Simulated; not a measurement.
# Run report: C4H8Si, molecular dynamics (part 1 of 3)

- system: C4H8Si
- method: RKS PBE/6-31G*

The geometry comes from this level: PBE0-D4/def2-TZVP. Figures and captions count atoms from 1; the log counts them from 0 in places.

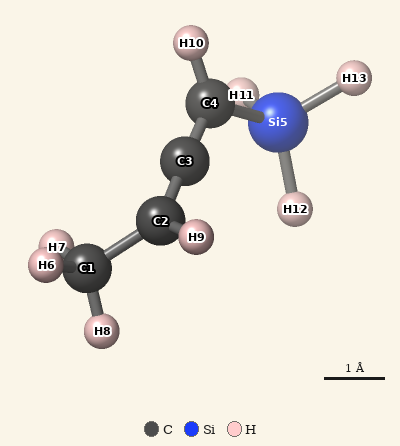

Fig. 1: The input geometry (ball-and-stick view, seen at a tilt; atoms are numbered from 1 in the order of the input). Bond lengths as drawn: C–C 1.30 to 1.50 Å, C–H 1.09 Å, C–Si 1.86 Å and H–Si 1.48 to 1.49 Å.

## Input
```yaml
crystal:
  periodic: [false, false, false]
  atoms:
    - {symbol: C, position_ang: [-2.056150, 0.909460, 0.848047]}
    - {symbol: C, position_ang: [-0.604100, 0.712947, 1.158745]}
    - {symbol: C, position_ang: [0.324661, 0.522115, 0.266760]}
    - {symbol: C, position_ang: [1.241869, 0.287191, -0.628684]}
    - {symbol: Si, position_ang: [1.651212, -1.447586, -1.160517]}
    - {symbol: H, position_ang: [-2.405673, 1.877715, 1.217908]}
    - {symbol: H, position_ang: [-2.239195, 0.865318, -0.225545]}
    - {symbol: H, position_ang: [-2.662941, 0.139366, 1.333166]}
    - {symbol: H, position_ang: [-0.303748, 0.735681, 2.204642]}
    - {symbol: H, position_ang: [1.774809, 1.129671, -1.068965]}
    - {symbol: H, position_ang: [1.430386, -1.610609, -2.623555]}
    - {symbol: H, position_ang: [0.787407, -2.400216, -0.419783]}
    - {symbol: H, position_ang: [3.081763, -1.755654, -0.887519]}
basis:
  gaussian: {orbitals: "6-31G*"}
hamiltonian: {xc: {name: PBE}}
md: {timestep: 2 fs, n_steps: 50, ensemble: nve, temperature: 700, initial_velocities: maxwell_boltzmann, seed: 435}
```

Launched with:
```bash
dft run in.yaml --threads 4 --pin off --events-out ev --progress --plain --max-ram 10444MiB
```

## The program's output
```
Functional definition: PBE
  name "PBE"
  cite "Perdew, Burke & Ernzerhof, Phys. Rev. Lett. 77, 3865 (1996) doi:10.1103/PhysRevLett.77.3865"
  parent pbe
  parameter kappa = 0.804
  parameter beta = 0.06672455060314922
  exchange = pbe_x(kappa = kappa, mu = beta*pi^2/3)
  correlation = pbe_c(beta = beta)
1218 factors; their error is unknown
mean field evaluation 1: about -12135.1628 eV, gradient 5.8e1 eV
mean field evaluation 2: about -12128.0465 eV, gradient 7.5e1 eV
mean field evaluation 4: about -12143.7690 eV, gradient 4.9e0 eV
mean field evaluation 8: about -12143.8365 eV, gradient 1.5e-1 eV
mean field evaluation 16: about -12143.7425 eV, gradient 3.0e-4 eV
mean field -12143.74245393 eV, -446.2743038576 hartree, gradient 2.7e-5 eV, S^2 0.000000; 0 other end points of the search recorded, 0 dependent functions left out
the calculation of the forces begins
reference -12143.74248806 eV, -446.2743051118 hartree; 23, 23 occupied and 72, 72 virtual orbitals, 1218 factors
md step     0: t =     0.00 fs  T =   700.0 K  F+E_penalty+E_count = -12143.74245393 eV  E_kin = 0.995302 eV  conserved = -12142.74715194 eV  (29 SCF iters)
these checks for a lower state are left out or cut short: starts, cluster_reference, orbital_swaps, neighbouring_geometries, increment
1218 factors; their error is unknown
mean field -12143.30633715 eV, -446.2582768616 hartree, gradient 8.1e-6 eV, S^2 0.000000; 0 other end points of the search recorded, 0 dependent functions left out
the calculation of the forces begins
reference -12143.30637154 eV, -446.2582781253 hartree; 23, 23 occupied and 72, 72 virtual orbitals, 1218 factors
md step     1: t =     2.00 fs  T =   478.0 K  F+E_penalty+E_count = -12143.30633715 eV  E_kin = 0.679581 eV  conserved = -12142.62675590 eV  (31 SCF iters)
[... from here on the SCF iterations and repeated set-up lines of each step are left out, up to the last step ...]
md step     2: t =     4.00 fs  T =   316.2 K  F+E_penalty+E_count = -12143.10476734 eV  E_kin = 0.449624 eV  conserved = -12142.65514294 eV  (30 SCF iters)
md step     3: t =     6.00 fs  T =   276.4 K  F+E_penalty+E_count = -12143.05828625 eV  E_kin = 0.393003 eV  conserved = -12142.66528371 eV  (30 SCF iters)
md step     4: t =     8.00 fs  T =   274.2 K  F+E_penalty+E_count = -12143.00554809 eV  E_kin = 0.389868 eV  conserved = -12142.61568004 eV  (32 SCF iters)
md step     5: t =    10.00 fs  T =   422.8 K  F+E_penalty+E_count = -12143.34037187 eV  E_kin = 0.601143 eV  conserved = -12142.73922853 eV  (30 SCF iters)
md step     6: t =    12.00 fs  T =   242.2 K  F+E_penalty+E_count = -12142.96258457 eV  E_kin = 0.344339 eV  conserved = -12142.61824596 eV  (31 SCF iters)
md step     7: t =    14.00 fs  T =   312.7 K  F+E_penalty+E_count = -12143.12952697 eV  E_kin = 0.444613 eV  conserved = -12142.68491438 eV  (31 SCF iters)
md step     8: t =    16.00 fs  T =   417.0 K  F+E_penalty+E_count = -12143.30002130 eV  E_kin = 0.592936 eV  conserved = -12142.70708505 eV  (30 SCF iters)
md step     9: t =    18.00 fs  T =   226.4 K  F+E_penalty+E_count = -12142.94811344 eV  E_kin = 0.321874 eV  conserved = -12142.62623917 eV  (31 SCF iters)
md step    10: t =    20.00 fs  T =   326.0 K  F+E_penalty+E_count = -12143.16406436 eV  E_kin = 0.463555 eV  conserved = -12142.70050980 eV  (31 SCF iters)
md step    11: t =    22.00 fs  T =   417.7 K  F+E_penalty+E_count = -12143.26535193 eV  E_kin = 0.593978 eV  conserved = -12142.67137395 eV  (31 SCF iters)
md step    12: t =    24.00 fs  T =   485.5 K  F+E_penalty+E_count = -12143.38321250 eV  E_kin = 0.690291 eV  conserved = -12142.69292160 eV  (31 SCF iters)
md step    13: t =    26.00 fs  T =   476.3 K  F+E_penalty+E_count = -12143.38796695 eV  E_kin = 0.677247 eV  conserved = -12142.71071979 eV  (31 SCF iters)
md step    14: t =    28.00 fs  T =   254.4 K  F+E_penalty+E_count = -12143.00548409 eV  E_kin = 0.361687 eV  conserved = -12142.64379702 eV  (32 SCF iters)
md step    15: t =    30.00 fs  T =   352.3 K  F+E_penalty+E_count = -12143.19962523 eV  E_kin = 0.500869 eV  conserved = -12142.69875654 eV  (31 SCF iters)
md step    16: t =    32.00 fs  T =   392.0 K  F+E_penalty+E_count = -12143.26039360 eV  E_kin = 0.557382 eV  conserved = -12142.70301165 eV  (31 SCF iters)
md step    17: t =    34.00 fs  T =   272.5 K  F+E_penalty+E_count = -12143.03115045 eV  E_kin = 0.387470 eV  conserved = -12142.64368049 eV  (32 SCF iters)
md step    18: t =    36.00 fs  T =   374.7 K  F+E_penalty+E_count = -12143.22239632 eV  E_kin = 0.532772 eV  conserved = -12142.68962463 eV  (29 SCF iters)
md step    19: t =    38.00 fs  T =   376.4 K  F+E_penalty+E_count = -12143.21635908 eV  E_kin = 0.535233 eV  conserved = -12142.68112562 eV  (31 SCF iters)
md step    20: t =    40.00 fs  T =   377.7 K  F+E_penalty+E_count = -12143.20301482 eV  E_kin = 0.537035 eV  conserved = -12142.66598028 eV  (31 SCF iters)
md step    21: t =    42.00 fs  T =   330.9 K  F+E_penalty+E_count = -12143.16922853 eV  E_kin = 0.470514 eV  conserved = -12142.69871492 eV  (30 SCF iters)
md step    22: t =    44.00 fs  T =   254.1 K  F+E_penalty+E_count = -12142.98339948 eV  E_kin = 0.361302 eV  conserved = -12142.62209789 eV  (31 SCF iters)
md step    23: t =    46.00 fs  T =   454.2 K  F+E_penalty+E_count = -12143.35288621 eV  E_kin = 0.645800 eV  conserved = -12142.70708670 eV  (32 SCF iters)
md step    24: t =    48.00 fs  T =   384.8 K  F+E_penalty+E_count = -12143.22236374 eV  E_kin = 0.547149 eV  conserved = -12142.67521429 eV  (30 SCF iters)
md step    25: t =    50.00 fs  T =   268.3 K  F+E_penalty+E_count = -12143.00208072 eV  E_kin = 0.381489 eV  conserved = -12142.62059170 eV  (31 SCF iters)
md step    26: t =    52.00 fs  T =   346.9 K  F+E_penalty+E_count = -12143.19521231 eV  E_kin = 0.493212 eV  conserved = -12142.70200010 eV  (31 SCF iters)
md step    27: t =    54.00 fs  T =   316.1 K  F+E_penalty+E_count = -12143.07836691 eV  E_kin = 0.449429 eV  conserved = -12142.62893747 eV  (31 SCF iters)
md step    28: t =    56.00 fs  T =   410.3 K  F+E_penalty+E_count = -12143.27486881 eV  E_kin = 0.583424 eV  conserved = -12142.69144529 eV  (30 SCF iters)
md step    29: t =    58.00 fs  T =   389.9 K  F+E_penalty+E_count = -12143.21159803 eV  E_kin = 0.554358 eV  conserved = -12142.65723960 eV  (31 SCF iters)
md step    30: t =    60.00 fs  T =   429.3 K  F+E_penalty+E_count = -12143.25235373 eV  E_kin = 0.610405 eV  conserved = -12142.64194910 eV  (31 SCF iters)
md step    31: t =    62.00 fs  T =   525.4 K  F+E_penalty+E_count = -12143.46956038 eV  E_kin = 0.747067 eV  conserved = -12142.72249313 eV  (30 SCF iters)
md step    32: t =    64.00 fs  T =   281.3 K  F+E_penalty+E_count = -12143.02277241 eV  E_kin = 0.399907 eV  conserved = -12142.62286561 eV  (30 SCF iters)
md step    33: t =    66.00 fs  T =   229.1 K  F+E_penalty+E_count = -12142.98444967 eV  E_kin = 0.325699 eV  conserved = -12142.65875049 eV  (32 SCF iters)
md step    34: t =    68.00 fs  T =   322.0 K  F+E_penalty+E_count = -12143.13486032 eV  E_kin = 0.457845 eV  conserved = -12142.67701549 eV  (32 SCF iters)
md step    35: t =    70.00 fs  T =   367.4 K  F+E_penalty+E_count = -12143.16532381 eV  E_kin = 0.522359 eV  conserved = -12142.64296460 eV  (32 SCF iters)
md step    36: t =    72.00 fs  T =   465.6 K  F+E_penalty+E_count = -12143.38091953 eV  E_kin = 0.662047 eV  conserved = -12142.71887292 eV  (31 SCF iters)
md step    37: t =    74.00 fs  T =   345.1 K  F+E_penalty+E_count = -12143.13283022 eV  E_kin = 0.490745 eV  conserved = -12142.64208494 eV  (28 SCF iters)
md step    38: t =    76.00 fs  T =   340.2 K  F+E_penalty+E_count = -12143.16394695 eV  E_kin = 0.483710 eV  conserved = -12142.68023731 eV  (31 SCF iters)
md step    39: t =    78.00 fs  T =   350.3 K  F+E_penalty+E_count = -12143.18923706 eV  E_kin = 0.498040 eV  conserved = -12142.69119662 eV  (30 SCF iters)
md step    40: t =    80.00 fs  T =   238.2 K  F+E_penalty+E_count = -12142.97643234 eV  E_kin = 0.338734 eV  conserved = -12142.63769804 eV  (31 SCF iters)
md step    41: t =    82.00 fs  T =   344.3 K  F+E_penalty+E_count = -12143.17958503 eV  E_kin = 0.489521 eV  conserved = -12142.69006442 eV  (31 SCF iters)
md step    42: t =    84.00 fs  T =   425.7 K  F+E_penalty+E_count = -12143.28510302 eV  E_kin = 0.605224 eV  conserved = -12142.67987892 eV  (30 SCF iters)
md step    43: t =    86.00 fs  T =   431.7 K  F+E_penalty+E_count = -12143.30120414 eV  E_kin = 0.613826 eV  conserved = -12142.68737807 eV  (32 SCF iters)
md step    44: t =    88.00 fs  T =   397.4 K  F+E_penalty+E_count = -12143.24820278 eV  E_kin = 0.565002 eV  conserved = -12142.68320091 eV  (32 SCF iters)
md step    45: t =    90.00 fs  T =   339.5 K  F+E_penalty+E_count = -12143.14399363 eV  E_kin = 0.482692 eV  conserved = -12142.66130132 eV  (31 SCF iters)
md step    46: t =    92.00 fs  T =   441.6 K  F+E_penalty+E_count = -12143.32677448 eV  E_kin = 0.627825 eV  conserved = -12142.69894920 eV  (32 SCF iters)
md step    47: t =    94.00 fs  T =   432.6 K  F+E_penalty+E_count = -12143.29625763 eV  E_kin = 0.615039 eV  conserved = -12142.68121878 eV  (31 SCF iters)
md step    48: t =    96.00 fs  T =   359.1 K  F+E_penalty+E_count = -12143.18172960 eV  E_kin = 0.510586 eV  conserved = -12142.67114374 eV  (32 SCF iters)
md step    49: t =    98.00 fs  T =   375.9 K  F+E_penalty+E_count = -12143.21832482 eV  E_kin = 0.534485 eV  conserved = -12142.68384021 eV  (31 SCF iters)
these checks for a lower state are left out or cut short: starts, cluster_reference, orbital_swaps, neighbouring_geometries, increment
1218 factors; their error is unknown
mean field -12143.13775928 eV, -446.2520817393 hartree, gradient 1.1e-5 eV, S^2 0.000000; 0 other end points of the search recorded, 0 dependent functions left out
the calculation of the forces begins
reference -12143.13779408 eV, -446.2520830182 hartree; 23, 23 occupied and 72, 72 virtual orbitals, 1218 factors
1218 factors; their error is unknown
mean field evaluation 416: about -12143.2322 eV, gradient 2.0e-1 eV
mean field -12143.13775928 eV, -446.2520817393 hartree, gradient 3.1e-5 eV, S^2 0.000000; 1 other end points of the search recorded, 0 dependent functions left out
the calculation of the forces begins
reference -12143.13779408 eV, -446.2520830182 hartree; 23, 23 occupied and 72, 72 virtual orbitals, 1218 factors
md step    50: t =   100.00 fs  T =   319.1 K  F+E_penalty+E_count = -12143.13775928 eV  E_kin = 0.453785 eV  conserved = -12142.68397396 eV  (29 SCF iters)
```

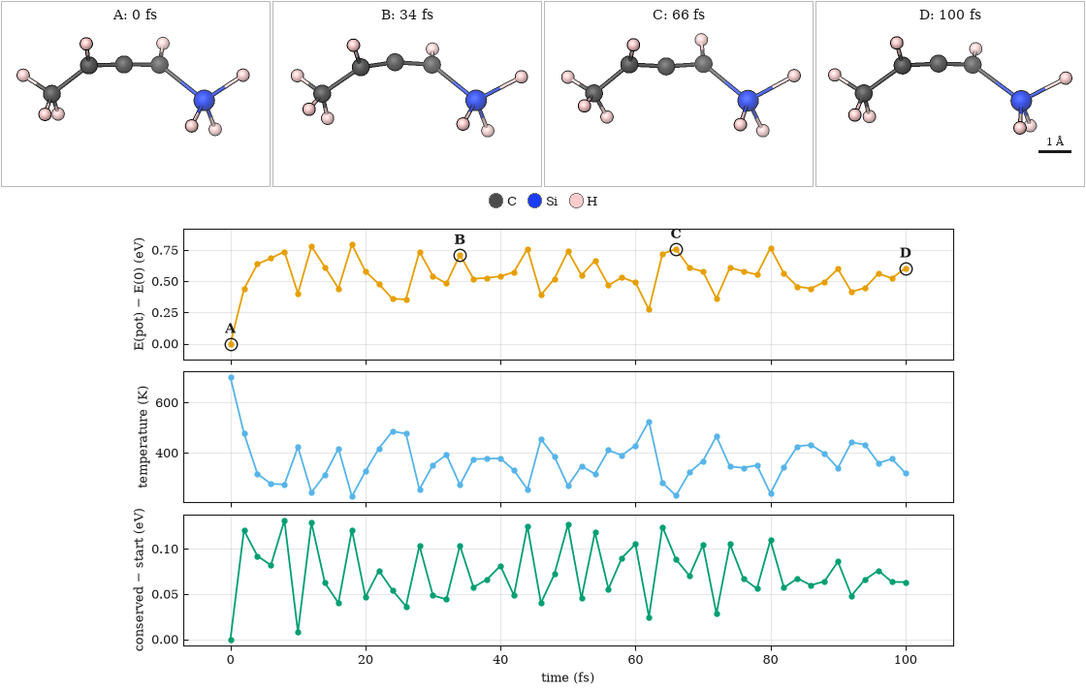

Fig. 2: Frames of the molecular dynamics (ball-and-stick, seen at a tilt) above the curves, on which the letters mark them. The trajectory kept here has 51 frames over 100 fs. The temperature starts at 700 K, ranges from 226 to 700 K and averages 365 K over the second half. The potential energy ends 0.605 eV above its first value. The conserved quantity stays within 0.13 eV. After an unweighted best fit of the last frame on the first, the root-mean-square displacement is 0.19 Å, and H12 has moved furthest (0.42 Å).

```
Total energy: -12143.13779408 eV, -446.2520830182 hartree
Atom 0 at    -2.113854     0.958810     0.902613 Å, force     0.037244     1.062270    -3.521621 eV/Å
Atom 1 at    -0.629525     0.740981     1.150401 Å, force    -2.343471     0.474288     1.154017 eV/Å
Atom 2 at     0.333432     0.512775     0.332874 Å, force     0.619382     0.144628    -1.663964 eV/Å
Atom 3 at     1.204017     0.322228    -0.620202 Å, force     1.181936    -1.291175    -1.100381 eV/Å
Atom 4 at     1.699177    -1.498897    -1.182573 Å, force     1.583193     1.492441    -1.384943 eV/Å
Atom 5 at    -2.470912     1.981666     1.190654 Å, force     0.422447    -0.455214     0.140665 eV/Å
Atom 6 at    -2.367420     0.891710    -0.248683 Å, force     0.634755     0.168614     1.713041 eV/Å
Atom 7 at    -2.790808     0.247590     1.311961 Å, force    -0.526363    -1.044803     1.061852 eV/Å
Atom 8 at    -0.386450     0.876078     2.173872 Å, force     0.524013     0.163654     1.485012 eV/Å
Atom 9 at     1.640013     1.144754    -1.263007 Å, force    -0.304535    -0.597965     0.792499 eV/Å
Atom 10 at     1.518393    -1.446630    -2.708928 Å, force    -0.279909    -0.224018     0.513982 eV/Å
Atom 11 at     1.085542    -2.672183    -0.575745 Å, force    -0.683331    -0.344957     0.446203 eV/Å
Atom 12 at     3.235099    -1.840370    -1.174881 Å, force    -0.865362     0.452238     0.363637 eV/Å
Dipole moment:    -0.234196     0.141387     0.152869 e Å
```

## Trajectory as extended XYZ (Å, eV, eV/Å), 36 of the 51 frames kept, from step=0 to step=50
```
13
Properties=species:S:1:pos:R:3:forces:R:3 step=0 time_fs=0.0 energy=-12143.74245 temperature=700.0
C    -2.0562    0.9095    0.8480    0.0234   0.0003   0.0416
C    -0.6041    0.7129    1.1587   -0.4014   0.0982   0.3953
C     0.3247    0.5221    0.2668    0.0086   0.0164   0.0120
C     1.2419    0.2872   -0.6287    0.4383  -0.1360  -0.4231
Si    1.6512   -1.4476   -1.1605    0.0508   0.0294  -0.0462
H    -2.4057    1.8777    1.2179   -0.1543   0.3346   0.1285
H    -2.2392    0.8653   -0.2255   -0.0829  -0.0116  -0.3678
H    -2.6629    0.1394    1.3332   -0.2400  -0.2546   0.1664
H    -0.3037    0.7357    2.2046    0.0475   0.0191   0.3981
H     1.7748    1.1297   -1.0690    0.2275   0.2626  -0.1976
H     1.4304   -1.6106   -2.6236   -0.0314  -0.0748  -0.2603
H     0.7874   -2.4002   -0.4198   -0.1350  -0.1845   0.1149
H     3.0818   -1.7557   -0.8875    0.2489  -0.0991   0.0382
13
Properties=species:S:1:pos:R:3:forces:R:3 step=1 time_fs=2.0 energy=-12143.30634 temperature=478.0
C    -2.0565    0.9123    0.8569   -0.0266  -1.4636   1.9025
C    -0.5864    0.7166    1.1468   -1.8083   0.3326   3.9279
C     0.3196    0.5175    0.2621    0.6271  -0.0348  -0.3242
C     1.2375    0.3048   -0.6302    0.4979  -1.1471  -0.3948
Si    1.6500   -1.4536   -1.1644    0.9700  -0.2062   0.9186
H    -2.4393    1.8634    1.1515   -0.2783   1.2114   0.5940
H    -2.2171    0.8255   -0.1551   -0.4203  -0.1216  -3.0151
H    -2.7499    0.1308    1.3022    0.8317   0.4936   0.0635
H    -0.3400    0.7396    2.3023   -0.0794  -0.1234  -2.0792
H     1.8156    1.1369   -0.9753    0.5538   0.7578  -0.5812
H     1.3982   -1.6248   -2.6082    0.0532  -0.1082  -0.4890
H     0.7353   -2.4314   -0.4185    0.4364   0.3349  -0.2021
H     3.2003   -1.7240   -0.8500   -1.3572   0.0745  -0.3208
13
Properties=species:S:1:pos:R:3:forces:R:3 step=3 time_fs=6.0 energy=-12143.05829 temperature=276.4
C    -2.0608    0.9061    0.8844   -1.1898   0.6247  -3.1824
C    -0.5717    0.7272    1.1625   -2.7979   0.1284   1.8778
C     0.3156    0.5083    0.2500    0.0304   0.2869   0.4429
C     1.2365    0.3306   -0.6386    2.0474  -0.2168  -0.9277
Si    1.6518   -1.4664   -1.1680    0.9618   0.2626   0.6463
H    -2.5177    1.9364    1.0774    0.7961  -0.8648   0.0994
H    -2.2063    0.7435   -0.2686    0.2076   0.5096   1.5146
H    -2.8130    0.1731    1.2552    0.7806  -0.0471   0.6644
H    -0.4086    0.7309    2.2522    0.7724  -0.2022  -0.1667
H     1.9351    1.2044   -0.8467   -0.7581  -0.8745  -0.2973
H     1.3444   -1.6646   -2.6285    0.3002  -0.0191   0.0086
H     0.6923   -2.4461   -0.4433    0.6997   0.5023  -0.1859
H     3.2592   -1.6534   -0.8180   -1.8504  -0.0900  -0.4942
```

Cost: the run behind this (13 atoms in its input) took 25 s on 4 threads of Intel Xeon Platinum 8581C. The host was shared with other jobs. The program was a development build.
